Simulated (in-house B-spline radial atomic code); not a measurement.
Method: scalar-relativistic (spin-free one-electron X2C) r2SCAN, spin-polarised, spherical fractional occupations, Fermi nucleus, basis-set limit; computed with an in-house B-spline radial code. The occupation of the 6s shell is varied from Lu³⁺ ([Xe] 4f14) to Lu²⁺ ([Xe] 4f14 6s1 (high spin)), with spherical fractional occupations. Wanted, and plotted below: the total energy less the straight line between the end points, and the eigenvalue of 6s↑ (the dashed line is minus the energy to take the whole electron out).

The curve is convex (below the straight line), with the largest deviation among the points computed, −0.65 eV, at 0.5. The end points differ by 20.9 eV, the energy to take the electron out. The eigenvalue, which is the slope of the energy (Janak's theorem), moves from −22.7 eV at 0.14 to −18.1 eV at 1; for a straight line it would stay constant, and a parabola would sag by an eighth of this change, scaled to a whole electron, 0.67 eV. Convexity is the delocalisation error: fractional charges are too low in energy.

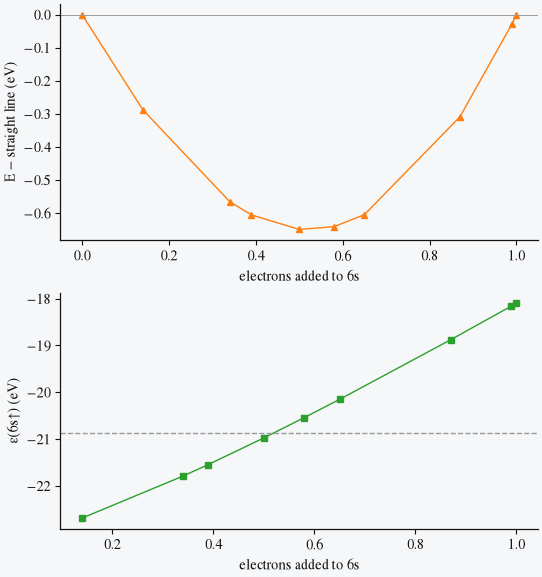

Timing: 10 timed runs behind this needed 0.3 to 0.53 s of wall time each (median 0.4 s), on one thread (processor not recorded).
